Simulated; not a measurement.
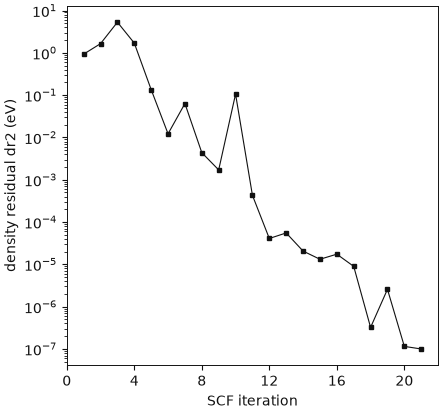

The plot shows the SCF iterations of a calculation: density residual dr2. The starting density is a sum of atomic densities corrected by a trained network.

Cu3Ni2 (10 atoms in the cell), run with an electronic-structure code.

```
crystal:
  lattice:
    - [2.5168841107, -2.8e-09, 0.0]
    - [-1.2584420529, 2.1796855797, 0.0]
    - [0.0, 0.0, 20.8819375268]
  atoms:
    - { symbol: Cu, position: [0.3333333333, 0.6666666667, 0.0] }
    - { symbol: Cu, position: [0.6666666667, 0.3333333333, 0.6989853801] }
    - { symbol: Cu, position: [0.6666666667, 0.3333333333, 0.8978381044] }
    - { symbol: Cu, position: [0.6666666667, 0.3333333333, 0.1021618956] }
    - { symbol: Cu, position: [0.6666666667, 0.3333333333, 0.3010146199] }
    - { symbol: Cu, position: [0.6666666667, 0.3333333333, 0.5] }
    - { symbol: Ni, position: [0.3333333333, 0.6666666667, 0.5995146131] }
    - { symbol: Ni, position: [0.3333333333, 0.6666666667, 0.7986203889] }
    - { symbol: Ni, position: [0.3333333333, 0.6666666667, 0.2013796111] }
    - { symbol: Ni, position: [0.3333333333, 0.6666666667, 0.4004853869] }
basis:
  ecutwfc: "700 eV"
kpoints:
  mp_grid: { grid: [18, 18, 2] }
hamiltonian:
  xc: r2scan
scf:
  occupations: { method: gaussian, width: 0.1 }
output:
  forces: true
  eigenvalues: true
  stress: true
```

Command:
```bash
dft run input.yaml --threads 4 --pin off --max-ram 8192MiB --backend cpu --events-out ev --progress --plain --runs-dir out
```

### Was self-consistency reached?

Converged, in 21 iterations. The residual falls unevenly and jumps up by a factor of two or more 4 times on the way down, most sharply at step 10 (by a factor of about 60).

Run time: the run behind this (10 atoms in its input) took 1.7 min of wall time on 4 threads of AMD EPYC 7R43 (Zen 3), with a peak memory of 2.1 GiB. The host was shared, so the time is rough. The program was a development build.
